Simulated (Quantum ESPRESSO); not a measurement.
## Run report: Mo₄H₂S₈O, geometry relaxation (part 1 of 3)

- system: Mo₄H₂S₈O (slab, 15 atoms in the cell)
- method: Kohn-Sham DFT of a periodic cell, PBE with D2, GBRV 1.5 PBE, no spin polarisation (Quantum ESPRESSO 7.5)

The structure derives from an entry of the Crystallography Open Database.

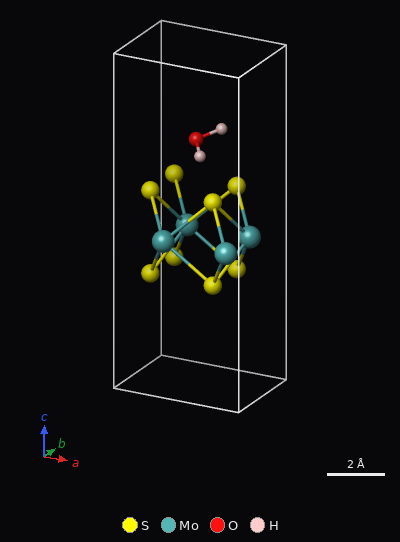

Figure 1. The input geometry (ball-and-stick view of the cell of the calculation, with the vacuum cut short, seen slightly off an axis). An atom can appear more than once, as a periodic image.

### Input file
```
&CONTROL
  calculation = 'relax'
  prefix = 'pwscf'
  outdir = './tmp'
  pseudo_dir = './pseudo'
  tprnfor = .true.
  disk_io = 'low'
  nstep = 50
  forc_conv_thr = 0.002
  etot_conv_thr = 0.0001
  tefield = .true.
  dipfield = .true.
  max_seconds = 4243
/
&SYSTEM
  ibrav = 0
  celldm(1) = 8
  nat = 15
  ntyp = 4
  ecutwfc = 40
  ecutrho = 200
  nbnd = 72
  occupations = 'smearing'
  smearing = 'fd'
  degauss = 0.00367493
  vdw_corr = 'grimme-d2'
  edir = 3
  emaxpos = 0.9614
  eopreg = 0.0459
  eamp = 0
/
&ELECTRONS
  conv_thr = 3d-07
  electron_maxstep = 150
  mixing_beta = 0.3
  mixing_mode = 'local-TF'
  tqr = .true.
/
&IONS
  upscale = 10
  ion_dynamics = 'bfgs'
/
ATOMIC_SPECIES
O     15.9990 o_pbe_v1.2.uspp.F.UPF
H      1.0080 h_pbe_v1.4.uspp.F.UPF
S9    32.0600 s_pbe_v1.4.uspp.F.UPF
Mo9   95.9500 mo_pbe_v1.uspp.F.UPF
CELL_PARAMETERS alat
  1.4943012701480  -0.0000000000000   0.0000000000000
 -0.7471506351010   1.2941028608711   0.0000000000000
  0.0000000000000   0.0000000000000   5.1435022418679
ATOMIC_POSITIONS crystal
S9     0.6666666667    0.3333333333    0.3674006612  0 0 0
S9     0.6666666667    0.8333333333    0.3674006612  0 0 0
S9     0.1666666667    0.3333333333    0.3674006612  0 0 0
S9     0.1666666667    0.8333333333    0.3674006612  0 0 0
Mo9    0.3333333333    0.1666666667    0.4363825625  0 0 0
Mo9    0.3333333333    0.6666666667    0.4363825625  0 0 0
Mo9    0.8333333333    0.1666666667    0.4363825625  0 0 0
Mo9    0.8333333333    0.6666666667    0.4363825625  0 0 0
S9     0.6666666667    0.3333333333    0.5053363422  0 0 0
S9     0.6666666667    0.8333333333    0.5053363422  0 0 0
S9     0.1666666667    0.3333333333    0.5053363422  0 0 0
S9     0.1666666667    0.8333333333    0.5053363422  0 0 0
O      0.4336422862    0.5939900159    0.5865640359
H      0.5796255849    0.7439529522    0.6013702826
H      0.5000000000    0.5000000000    0.5659574513
K_POINTS automatic
3 3 1 0 0 0
```

Machine: 4 threads of Intel Xeon @ 2.70GHz, 189 GiB of memory available, shared host.

Command:
```bash
OMP_NUM_THREADS=1 mpirun -n 4 pw.x -in pw.in > pw.out
```

### Output
```
This program is part of the open-source Quantum ESPRESSO suite
     for quantum simulation of materials; please cite
         "P. Giannozzi et al., J. Phys.:Condens. Matter 21 395502 (2009);
         "P. Giannozzi et al., J. Phys.:Condens. Matter 29 465901 (2017);
         "P. Giannozzi et al., J. Chem. Phys. 152 154105 (2020);
          URL
     in publications or presentations arising from this work. More details at

     Presently no symmetry can be used with electric field

     Subspace diagonalization in iterative solution of the eigenvalue problem:
     a serial algorithm will be used

     --------------------
     sticks:   dense  smooth     PW     G-vecs:    dense   smooth      PW
     Min         488     393    108                60757    43499    6380
     Max         490     394    109                60768    43504    6393
     Sum        1957    1573    433               243053   174009   25539

     Using Slab Decomposition

     bravais-lattice index     =            0
     lattice parameter (alat)  =       8.0000  a.u.
     unit-cell volume          =    5092.5565 (a.u.)^3
     number of atoms/cell      =           15
     number of atomic types    =            4
     number of electrons       =       112.00
     number of Kohn-Sham states=           72
     kinetic-energy cutoff     =      40.0000  Ry
     charge density cutoff     =     200.0000  Ry
     scf convergence threshold =      3.0E-07
     mixing beta               =       0.3000
     number of iterations used =            8  local-TF  mixing
     energy convergence thresh.=      1.0E-04
     force convergence thresh. =      2.0E-03
     Exchange-correlation= SLA  PW   PBE  PBE
                           (   1   4   3   4   0   0   0)
     nstep                     =           50

     celldm(1)=   8.000000  celldm(2)=   0.000000  celldm(3)=   0.000000
     celldm(4)=   0.000000  celldm(5)=   0.000000  celldm(6)=   0.000000

     crystal axes: (cart. coord. in units of alat)
               a(1) = (   1.494301  -0.000000   0.000000 )
               a(2) = (  -0.747151   1.294103   0.000000 )
               a(3) = (   0.000000   0.000000   5.143502 )

     reciprocal axes: (cart. coord. in units 2 pi/alat)
               b(1) = (  0.669209  0.386368 -0.000000 )
               b(2) = (  0.000000  0.772736 -0.000000 )
               b(3) = ( -0.000000 -0.000000  0.194420 )

     PseudoPot. # 1 for O  read from file:
     o_pbe_v1.2.uspp.F.UPF
     Pseudo is Ultrasoft + core correction, Zval =  6.0
     Generated by new atomic code, or converted to UPF format
     Using radial grid of  737 points,  5 beta functions with:
                l(1) =   0
                l(2) =   0
                l(3) =   1
                l(4) =   1
                l(5) =   2
     Q(r) pseudized with  8 coefficients,  rinner =    0.900   0.900   0.900
                                                       0.900   0.900

     PseudoPot. # 2 for H  read from file:
     h_pbe_v1.4.uspp.F.UPF
     Pseudo is Ultrasoft, Zval =  1.0
     Generated by new atomic code, or converted to UPF format
     Using radial grid of  615 points,  2 beta functions with:
                l(1) =   0
                l(2) =   0
     Q(r) pseudized with  8 coefficients,  rinner =    0.700

     PseudoPot. # 3 for S  read from file:
     s_pbe_v1.4.uspp.F.UPF
     Pseudo is Ultrasoft + core correction, Zval =  6.0
     Generated by new atomic code, or converted to UPF format
     Using radial grid of  907 points,  6 beta functions with:
                l(1) =   0
                l(2) =   0
                l(3) =   1
                l(4) =   1
                l(5) =   2
                l(6) =   2
     Q(r) pseudized with  8 coefficients,  rinner =    1.300   1.300   1.300
                                                       1.300   1.300

     PseudoPot. # 4 for Mo read from file:
     mo_pbe_v1.uspp.F.UPF
     Pseudo is Ultrasoft + core correction, Zval = 14.0
     Generated by new atomic code, or converted to UPF format
     Using radial grid of  889 points,  6 beta functions with:
                l(1) =   0
                l(2) =   0
                l(3) =   1
                l(4) =   1
                l(5) =   2
                l(6) =   2
     Q(r) pseudized with  6 coefficients,  rinner =    1.000   1.000   1.000
                                                       1.000   1.000

     atomic species   valence    mass     pseudopotential
     O                 6.00    15.99900     O ( 1.00)
     H                 1.00     1.00800     H ( 1.00)
     S9                6.00    32.06000     S ( 1.00)
     Mo9              14.00    95.95000     Mo( 1.00)

     No symmetry found

   Cartesian axes

     site n.     atom                  positions (alat units)
         1        S9     tau(   1) = (   0.7471506   0.4313676   1.8897261  )
         2        S9     tau(   2) = (   0.3735753   1.0784191   1.8897261  )
         3        S9     tau(   3) = (   0.0000000   0.4313676   1.8897261  )
         4        S9     tau(   4) = (  -0.3735753   1.0784191   1.8897261  )
         5        Mo9    tau(   5) = (   0.3735753   0.2156838   2.2445347  )
         6        Mo9    tau(   6) = (  -0.0000000   0.8627352   2.2445347  )
         7        Mo9    tau(   7) = (   1.1207260   0.2156838   2.2445347  )
         8        Mo9    tau(   8) = (   0.7471506   0.8627352   2.2445347  )
         9        S9     tau(   9) = (   0.7471506   0.4313676   2.5991986  )
        10        S9     tau(  10) = (   0.3735753   1.0784191   2.5991986  )
        11        S9     tau(  11) = (   0.0000000   0.4313676   2.5991986  )
        12        S9     tau(  12) = (  -0.3735753   1.0784191   2.5991986  )
        13        O      tau(  13) = (   0.2041922   0.7686842   3.0169934  )
        14        H      tau(  14) = (   0.3102903   0.9627516   3.0931494  )
        15        H      tau(  15) = (   0.3735753   0.6470514   2.9110034  )

     -------------------------------------------------
     Parameters for Dispersion (Grimme-D2) Correction:
     -------------------------------------------------
       atom      VdW radius       C_6

        O          2.536         24.284
        H          1.892          4.857
        S9         3.180        193.230
        Mo9        3.097        855.833

     number of k points=     5  Fermi-Dirac smearing, width (Ry)=  0.0037
                       cart. coord. in units 2pi/alat
        k(    1) = (   0.0000000   0.0000000   0.0000000), wk =   0.2222222
        k(    2) = (   0.0000000   0.2575787   0.0000000), wk =   0.4444444
        k(    3) = (   0.2230697   0.1287894   0.0000000), wk =   0.4444444
        k(    4) = (   0.2230697   0.3863681   0.0000000), wk =   0.4444444
        k(    5) = (   0.2230697  -0.1287894   0.0000000), wk =   0.4444444

     Dense  grid:   243053 G-vectors     FFT dimensions: (  54,  54, 192)

     Smooth grid:   174009 G-vectors     FFT dimensions: (  50,  50, 180)
     Real space treatment of Q(r)

     Initializing real-space augmentation for DENSE grid
     Message from routine real_space_q:
     integrated real space q too different from target q
     Largest difference:   0.002361 for atom type # 1

     Initial potential from superposition of free atoms

     starting charge     111.9954, renormalised to     112.0000

     negative rho (up, down):  1.126E-02 0.000E+00

     Adding external electric field

     Computed dipole along edir(3) :
        Dipole               -0.0019 Ry au,         -0.0048 Debye
        Dipole field         -0.0000 Ry au,

        Potential amp.        0.0004 Ry
        Total length         39.2593 bohr

     Starting wfcs are   90 randomized atomic wfcs

     Self-consistent Calculation

     iteration #  1     ecut=    40.00 Ry     beta= 0.30
     Davidson diagonalization with overlap
     ethr =  1.00E-02,  avg # of iterations =  2.2

     Threshold (ethr) on eigenvalues was too large:
     Diagonalizing with lowered threshold

     Davidson diagonalization with overlap
     ethr =  6.70E-04,  avg # of iterations =  2.0

     negative rho (up, down):  6.945E-03 0.000E+00

     Adding external electric field

     Computed dipole along edir(3) :
        Dipole               -0.0018 Ry au,         -0.0046 Debye
        Dipole field         -0.0000 Ry au,

        Potential amp.        0.0004 Ry
        Total length         39.2593 bohr

     total energy              =    -785.77704870 Ry
     estimated scf accuracy    <       0.83132636 Ry

     iteration #  2     ecut=    40.00 Ry     beta= 0.30
     Davidson diagonalization with overlap
     ethr =  7.42E-04,  avg # of iterations =  2.0

     negative rho (up, down):  2.780E-03 0.000E+00

     Adding external electric field

     Computed dipole along edir(3) :
        Dipole               -0.0139 Ry au,         -0.0353 Debye
        Dipole field         -0.0000 Ry au,

        Potential amp.        0.0027 Ry
        Total length         39.2593 bohr

     total energy              =    -785.61171084 Ry
     estimated scf accuracy    <       0.51425354 Ry

     iteration #  3     ecut=    40.00 Ry     beta= 0.30
     Davidson diagonalization with overlap
     ethr =  4.59E-04,  avg # of iterations =  3.0

     negative rho (up, down):  1.359E-03 0.000E+00

     Adding external electric field

     Computed dipole along edir(3) :
        Dipole               -0.0432 Ry au,         -0.1098 Debye
        Dipole field         -0.0001 Ry au,

        Potential amp.        0.0084 Ry
        Total length         39.2593 bohr

     total energy              =    -785.65655603 Ry
     estimated scf accuracy    <       0.12043764 Ry

     iteration #  4     ecut=    40.00 Ry     beta= 0.30
     Davidson diagonalization with overlap
     ethr =  1.08E-04,  avg # of iterations =  2.0

     negative rho (up, down):  5.642E-04 0.000E+00

     Adding external electric field

     Computed dipole along edir(3) :
        Dipole               -0.0757 Ry au,         -0.1924 Debye
        Dipole field         -0.0002 Ry au,

        Potential amp.        0.0147 Ry
        Total length         39.2593 bohr

     total energy              =    -785.64956351 Ry
     estimated scf accuracy    <       0.05388356 Ry

     iteration #  5     ecut=    40.00 Ry     beta= 0.30
     Davidson diagonalization with overlap
     ethr =  4.81E-05,  avg # of iterations =  2.0

     negative rho (up, down):  3.369E-04 0.000E+00

     Adding external electric field

     Computed dipole along edir(3) :
        Dipole               -0.1027 Ry au,         -0.2610 Debye
        Dipole field         -0.0003 Ry au,

        Potential amp.        0.0199 Ry
        Total length         39.2593 bohr

     total energy              =    -785.65338116 Ry
     estimated scf accuracy    <       0.01628754 Ry

     iteration #  6     ecut=    40.00 Ry     beta= 0.30
     Davidson diagonalization with overlap
     ethr =  1.45E-05,  avg # of iterations =  3.0

     negative rho (up, down):  2.789E-04 0.000E+00

     Adding external electric field

     Computed dipole along edir(3) :
        Dipole               -0.1530 Ry au,         -0.3889 Debye
        Dipole field         -0.0004 Ry au,

        Potential amp.        0.0296 Ry
        Total length         39.2593 bohr

     total energy              =    -785.65099023 Ry
     estimated scf accuracy    <       0.01853260 Ry

     iteration #  7     ecut=    40.00 Ry     beta= 0.30
     Davidson diagonalization with overlap
     ethr =  1.45E-05,  avg # of iterations =  2.0

     negative rho (up, down):  3.170E-04 0.000E+00

     Adding external electric field

     Computed dipole along edir(3) :
        Dipole               -0.1584 Ry au,         -0.4025 Debye
        Dipole field         -0.0004 Ry au,

        Potential amp.        0.0307 Ry
        Total length         39.2593 bohr

     total energy              =    -785.65219001 Ry
     estimated scf accuracy    <       0.00671746 Ry

     iteration #  8     ecut=    40.00 Ry     beta= 0.30
     Davidson diagonalization with overlap
     ethr =  6.00E-06,  avg # of iterations =  1.0

     negative rho (up, down):  1.133E-02 0.000E+00

     Adding external electric field

     Computed dipole along edir(3) :
        Dipole               -0.1513 Ry au,         -0.3847 Debye
        Dipole field         -0.0004 Ry au,

        Potential amp.        0.0293 Ry
        Total length         39.2593 bohr

     total energy              =    -785.65105619 Ry
     estimated scf accuracy    <       0.00580077 Ry

     iteration #  9     ecut=    40.00 Ry     beta= 0.30
     Davidson diagonalization with overlap
     ethr =  5.18E-06,  avg # of iterations =  2.0

     negative rho (up, down):  1.501E-02 0.000E+00

     Adding external electric field

     Computed dipole along edir(3) :
        Dipole               -0.1223 Ry au,         -0.3108 Debye
        Dipole field         -0.0003 Ry au,

        Potential amp.        0.0237 Ry
        Total length         39.2593 bohr

     total energy              =    -785.65114200 Ry
     estimated scf accuracy    <       0.00303163 Ry

     iteration # 10     ecut=    40.00 Ry     beta= 0.30
     Davidson diagonalization with overlap
     ethr =  2.71E-06,  avg # of iterations =  3.8

     negative rho (up, down):  1.227E-02 0.000E+00

     Adding external electric field

     Computed dipole along edir(3) :
        Dipole               -0.0684 Ry au,         -0.1739 Debye
        Dipole field         -0.0002 Ry au,

        Potential amp.        0.0133 Ry
        Total length         39.2593 bohr

     total energy              =    -785.65110096 Ry
     estimated scf accuracy    <       0.00161947 Ry

[... 261 further cycles ...]
     iteration #  7     ecut=    40.00 Ry     beta= 0.30
     Davidson diagonalization with overlap
     ethr =  1.26E-10,  avg # of iterations =  3.0

     negative rho (up, down):  1.186E-02 0.000E+00

     Adding external electric field

     Computed dipole along edir(3) :
        Dipole               -0.6003 Ry au,         -1.5258 Debye
        Dipole field         -0.0015 Ry au,

        Potential amp.        0.1163 Ry
        Total length         39.2593 bohr

     total energy              =    -785.74626802 Ry
     estimated scf accuracy    <       0.00000016 Ry
```

The PBE+D2 relaxation behind this (15 atoms in its input) took 30 min (wall time) on 4 MPI ranks of Intel Xeon at 2.7 GHz. The machine was shared with other jobs.
